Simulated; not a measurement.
**Single-point calculation of Ca3SnO**

Ca3SnO (10 atoms in the cell), computed with DFT PBE, scalar-relativistic, plane waves, PAW, no spin polarisation.

The structure derives from an entry of the Crystallography Open Database.

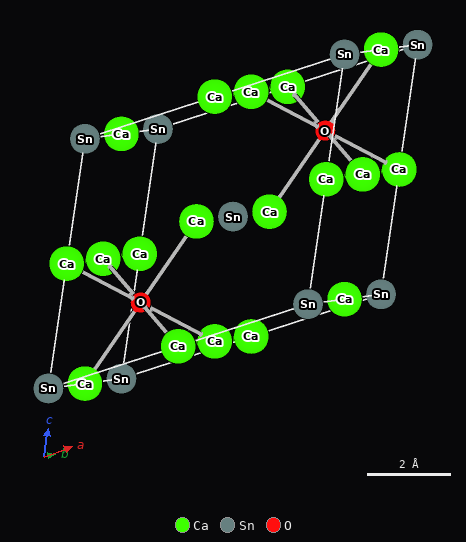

*The structure (ball-and-stick view of the cell of the calculation, seen at an oblique angle).*

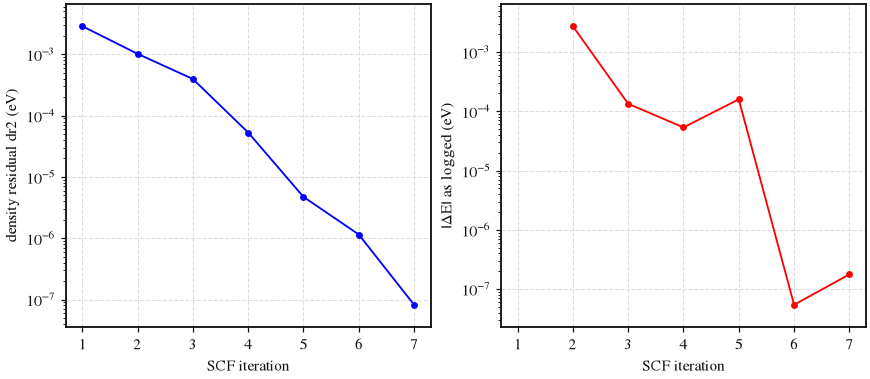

*Convergence of the self-consistent field: density residual dr2 and size of the energy change against the SCF iteration.*

The residual falls at every step.

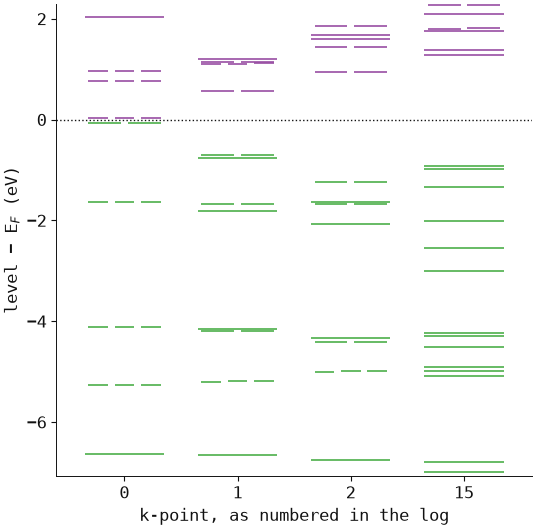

*Kohn–Sham levels near the Fermi level (dotted) at the few k-points that the log prints; levels within 0.02 eV of each other stand side by side.*

The system is metallic on the full mesh.

The input that produced these results follows, with the program's output.

## Input
```yaml
crystal:
  lattice:
    - [0.0, 4.834, 4.834]
    - [4.834, 0.0, 4.834]
    - [4.834, 4.834, 0.0]
  atoms:
    - { symbol: Ca, position: [0.5, 0.0, 0.0] }
    - { symbol: Ca, position: [0.0, 0.5, 0.0] }
    - { symbol: Ca, position: [0.0, 0.0, 0.5] }
    - { symbol: Sn, position: [0.0, 0.0, 0.0] }
    - { symbol: O, position: [0.25, 0.25, 0.25] }
    - { symbol: Ca, position: [0.0, 0.5, 0.5] }
    - { symbol: Ca, position: [0.5, 0.0, 0.5] }
    - { symbol: Ca, position: [0.5, 0.5, 0.0] }
    - { symbol: Sn, position: [0.5, 0.5, 0.5] }
    - { symbol: O, position: [0.75, 0.75, 0.75] }
basis:
  ecutwfc: 420
  ecutrho_ratio: 4
kpoints:
  mp_grid: { grid: [6, 6, 6] }
hamiltonian:
  xc: pbe
scf:
  occupations: { method: fermi_dirac, width: 0.05 }
output:
  forces: true
  stress: false
  eigenvalues: true
  core_levels:
    shells: { Ca: "2p", O: "1s", Sn: "3d" }
    counted_from: fermi_level
    add_spin: always
```

Run as:
```bash
dft run input.yaml --threads 4 --pin off --max-ram 10240MiB --backend cpu --events-out ev --progress --plain --runs-dir out
```

## What the program printed
```
Engine: dft, x86_64-unknown-linux-gnu
Pseudopotentials: kind: paw
Pseudopotential: Ca, paw, valence charge 10, recommended cutoff 420 eV (normal), Ca.paw
Pseudopotential: Sn, paw, valence charge 14, recommended cutoff 420 eV (normal), Sn.paw
Pseudopotential: O, paw, valence charge 6, recommended cutoff 420 eV (normal), O.paw
Functional definition: PBE
  parameter kappa = 0.804
  parameter beta = 0.06672455060314922
  exchange = pbe_x(kappa = kappa, mu = beta*pi^2/3)
  correlation = pbe_c(beta = beta)
Crystal: 10 atoms, lattice volume = 225.918 Å³
Basis set: ecut = 420 eV, 4477 PW (Γ), exchange–correlation on 96×96×96 points (8 copies of the dense FFT grid, shifted against one another)
Bands: 60, of which v1, the nominal top of the filled ones, is band 50 counted from 1 (49 counted from 0)
Symmetry: 96 space group operations
Space group: Pm-3m (ITA 221), of the structure as read, at distance tolerance 6.1e-5 Å
k-points: 16 of 216
Non-local potential: Ca, projectors of the file, l = 0: 3, l = 1: 2, l = 2: 2
Non-local potential: Sn, projectors of the file, l = 0: 2, l = 1: 2, l = 2: 2, l = 3: 2
Non-local potential: O, projectors of the file, l = 0: 2, l = 1: 2, l = 2: 1
PAW form: soft (Blöchl's): semilocal exchange-correlation on the pseudo side does not see the compensation charge
PAW one-centre angular grid: Ca, 110 points (default); XC on 64 Gauss nodes
PAW one-centre angular grid: Sn, 590 points (default); XC on 64 Gauss nodes
PAW one-centre angular grid: O, 110 points (default); XC on 64 Gauss nodes
Initial density: superposition of atomic densities (neutral atoms: chi_scale 0, normalization atom), corrected by the library's trained network
Initial wavefunctions: pseudopotential atomic-orbital guess
Functional: x = pbe(κ = 0.804, μ = 0.2195149727645171), c = pbe(β = 0.06672455060314922)
SCF iter   1: F=—  HF=-24095.763761 eV  |F-HF|=—  |Δ(HF+E_count)|=         —  Δρ=9.57e-4  dr2=2.88e-3  ethr=1.77e-3  ⟨swp⟩=13.6  Hψ=5094  notcnv=0
preconditioner: auto → Kerker (q_TF=auto, 2.382 Å⁻¹)  [metal: Δε(μ)=0.093 eV  Ē_g=17.632 eV  σ=0.050 eV  W_gap=0.43  n_scr=58 (ndim 8)  ℏωp=23.2 eV  f_vac=0.000  D(μ)=0.26/eV (n_scr^D=0)]
SCF iter   2: F=—  HF=-24095.766493 eV  |F-HF|=—  |Δ(HF+E_count)|=   2.73e-3  Δρ=5.97e-4  dr2=1.02e-3  ethr=2.88e-6  ⟨swp⟩=2.9  Hψ=2130  notcnv=0
SCF iter   3: F=—  HF=-24095.766627 eV  |F-HF|=—  |Δ(HF+E_count)|=   1.34e-4  Δρ=3.61e-4  dr2=3.96e-4  ethr=1.02e-6  ⟨swp⟩=2.0  Hψ=1117  notcnv=0
SCF iter   4: F=—  HF=-24095.766681 eV  |F-HF|=—  |Δ(HF+E_count)|=   5.34e-5  Δρ=1.14e-4  dr2=5.30e-5  ethr=3.96e-7  ⟨swp⟩=2.0  Hψ=1120  notcnv=0
SCF iter   5: F=—  HF=-24095.766522 eV  |F-HF|=—  |Δ(HF+E_count)|=   1.59e-4  Δρ=3.54e-5  dr2=4.73e-6  ethr=5.30e-8  ⟨swp⟩=2.0  Hψ=1347  notcnv=0
SCF iter   6: F=—  HF=-24095.766522 eV  |F-HF|=—  |Δ(HF+E_count)|=   5.43e-8  Δρ=1.48e-5  dr2=1.15e-6  ethr=4.73e-9  ⟨swp⟩=2.0  Hψ=1324  notcnv=0
SCF iter   7: F=-24095.766522 eV  HF=-24095.766522 eV  |F-HF|=2.94e-8  |Δ(HF+E_count)|=   1.77e-7  Δρ=4.45e-6  dr2=8.22e-8  ethr=1.00e-10  ⟨swp⟩=7.6  Hψ=4215  notcnv=0
SCF 1 converged in 7 iterations: F = -24095.766522 eV  dr2 = 8.22e-8
  greatest PAW one-centre occupation: 0.995 electrons in one spin orbital (limit 2), on the Ca atom at site 7 (counted from 0), in its partial waves of l = 0
── core hole 1/3: 2p of Ca 0 ──
── 2p of Ca 0: 345.262 eV over the cell without the hole, in 14 iterations ──
── core hole 2/3: 3d of Sn 3 ──
── 3d of Sn 3: 484.242 eV over the cell without the hole, in 10 iterations ──
── core hole 3/3: 1s of O 4 ──
── 1s of O 4: 530.015 eV over the cell without the hole, in 13 iterations ──
SCF converged after 7 iterations
Free energy (F): -24095.766522 eV
Harris-Foulkes:  -24095.766522 eV  (|F-HF|=2.94e-8)
Internal energy: -24095.764433 eV  (E = F + TS)
E sigma→0 (E₀):  -24095.765478 eV
Entropy (-TS):   -0.002089 eV (-0.209 meV/atom)
Fermi energy:    9.373707 eV
--- Per-component energies (eV) ---
  E_band       = -954.764596
  E_kinetic    = 2401.227531
  E_local      = -6676.181431  (includes V_loc(G=0)·N_el)
  E_nonlocal   = 413.578500
  E_hartree    = 2749.114379
  E_xc         = -1740.923897
  E_vxc        = -1414.660858  (∫ρ·V_xc dr)
  E_paw        = -13743.287860  (= ΣΔE_a)
  E_vpaw       = -1176.958614  (= ΣTr[D̂ρ^β])
  E_aug_tail   = 0.004799  (compensation charges beyond the density's cutoff)
  E_ewald      = -7499.296454
  E_smearing   = -0.002089  (= −TS)
  E_closure    = -0.000000  (closes the sum)
  Σ components = -24095.766522   (vs F -24095.766522, Δ=0.00e0)
--- Forces (eV/Å), atoms counted from 1 ---
  atom   1  Ca     0.00000000     0.00000000     0.00000000
  atom   2  Ca     0.00000000    -0.00000000     0.00000000
  atom   3  Ca     0.00000000    -0.00000000    -0.00000000
  atom   4  Sn     0.00000000    -0.00000000     0.00000000
  atom   5  O     -0.00000000     0.00000000    -0.00000000
  atom   6  Ca     0.00000000    -0.00000000     0.00000000
  atom   7  Ca     0.00000000    -0.00000000     0.00000000
  atom   8  Ca     0.00000000    -0.00000000     0.00000000
  atom   9  Sn     0.00000000    -0.00000000     0.00000000
  atom  10  O      0.00000000     0.00000000     0.00000000
  max |Σ_I F_I| component: 2.54e-26 eV/Å
--- Band table (eV; the first three rows and the last of 16) ---
  k-point 0: bands = ["-32.0379", "-31.9808", "-31.9808", "-31.9808", "-31.9541", "-31.9541", "-13.8008", "-13.2468", "-13.2468", "-13.2468", "-13.2040", "-13.2040", "-13.2040", "-13.0082", "-13.0082", "-13.0082", "-12.8926", "-12.8926", "-12.8926", "-12.8779", "-12.8779", "-12.8779", "-12.8584", "-12.8584", "-11.1606", "-11.1606", "-11.1606", "-11.1594", "-11.1594", "-11.1594", "-11.1517", "-11.1517", "-11.1454", "-11.1454", "-9.4320", "-8.5249", "1.7563", "2.7327", "4.1107", "4.1107", "4.1107", "5.2664", "5.2664", "5.2664", "7.7308", "7.7308", "7.7308", "9.3044", "9.3044", "9.4089", "9.4089", "9.4089", "10.1357", "10.1357", "10.1357", "10.3360", "10.3360", "10.3360", "11.4153", "12.0089"]
  k-point 1: bands = ["-32.0341", "-31.9846", "-31.9790", "-31.9790", "-31.9559", "-31.9559", "-13.7584", "-13.2681", "-13.2259", "-13.2259", "-13.1967", "-13.1928", "-13.1928", "-13.0173", "-13.0173", "-13.0006", "-12.9280", "-12.9082", "-12.9082", "-12.9005", "-12.8799", "-12.8799", "-12.8682", "-12.8682", "-11.1594", "-11.1594", "-11.1594", "-11.1584", "-11.1584", "-11.1583", "-11.1505", "-11.1505", "-11.1452", "-11.1452", "-9.3611", "-8.5787", "1.8463", "2.7213", "4.1669", "4.1813", "4.1813", "5.1797", "5.1797", "5.2153", "7.5630", "7.7046", "7.7046", "8.6200", "8.6649", "8.6649", "9.9427", "9.9427", "10.4747", "10.4747", "10.4897", "10.5096", "10.5096", "10.5675", "11.9192", "11.9192"]
  k-point 2: bands = ["-32.0237", "-31.9951", "-31.9741", "-31.9741", "-31.9608", "-31.9608", "-13.6414", "-13.3431", "-13.1728", "-13.1727", "-13.1727", "-13.1636", "-13.1636", "-13.0393", "-13.0393", "-13.0365", "-12.9796", "-12.9646", "-12.9646", "-12.9218", "-12.8828", "-12.8828", "-12.8778", "-12.8778", "-11.1573", "-11.1573", "-11.1570", "-11.1569", "-11.1569", "-11.1563", "-11.1476", "-11.1476", "-11.1447", "-11.1447", "-9.1775", "-8.7293", "2.0864", "2.6254", "4.3722", "4.3776", "4.3776", "4.9513", "4.9513", "5.0382", "7.2999", "7.6972", "7.6972", "7.7295", "8.1388", "8.1388", "10.3125", "10.3125", "10.8223", "10.8223", "10.9662", "11.0598", "11.2198", "11.2198", "11.7169", "11.7169"]
  k-point 15: bands = ["-32.0060", "-31.9955", "-31.9812", "-31.9811", "-31.9675", "-31.9575", "-13.4771", "-13.3482", "-13.1891", "-13.1627", "-13.1354", "-13.1151", "-13.0985", "-13.0600", "-13.0535", "-13.0528", "-13.0462", "-13.0438", "-12.9837", "-12.9661", "-12.9351", "-12.9141", "-12.9022", "-12.8725", "-11.1576", "-11.1573", "-11.1533", "-11.1533", "-11.1513", "-11.1512", "-11.1464", "-11.1459", "-11.1451", "-11.1436", "-9.0084", "-8.8604", "2.3778", "2.5846", "4.2786", "4.3753", "4.4657", "4.8615", "5.0731", "5.1347", "6.3786", "6.8329", "7.3608", "8.0283", "8.4019", "8.4602", "10.6472", "10.7566", "11.1292", "11.1727", "11.1927", "11.4715", "11.6395", "11.6549", "11.7500", "11.9624"]
--- Core levels from the Fermi level (as output.core_levels.counted_from types it; a hole's nearest image at 6.8 Å) ---
  the holes have spin, as output.core_levels.add_spin types it
  atom         alike  shell      binding/eV   shift/eV difference/eV images/eV   SCF
  Ca 0             6     2p         345.262     +0.000       345.262         –    14
  Sn 3             2     3d         484.242     +0.000       484.242         –    10
  O 4              2     1s         530.015     +0.000       530.015         –    13
  the dataset of Ca with a 2p hole: scattering error 0.001 eV (0.002 eV in the local channel); free atom: scalar-relativistic, large and small components
  the two lines of Ca's 2p: 2p1/2 +2.382 eV and 2p3/2 -1.191 eV off its levels, 1 : 2 in strength
  the dataset of Sn with a 3d hole: scattering error 0.004 eV; free atom: scalar-relativistic, large and small components
  the two lines of Sn's 3d: 3d3/2 +5.041 eV and 3d5/2 -3.361 eV off its levels, 2 : 3 in strength
  the dataset of O with a 1s hole: scattering error 0.001 eV (0.001 eV in the local channel); free atom: scalar-relativistic, large and small components
```

## Summary

- outcome: converged
- space group (tolerance 0.01 Å): Pm-3m (221)
- electrons treated: 100
- free energy: −24095.7665 eV
- Fermi energy: 9.374 eV
- gap on the k-point mesh: none (metallic)
- largest force (length of the vector): under 0.001 eV/Å
- hardware: 4 threads of AMD EPYC (Zen 4), 64 GiB of memory available, shared host
- wall time: 27 s (CPU time 96 s)
- peak memory: 1.2 GiB
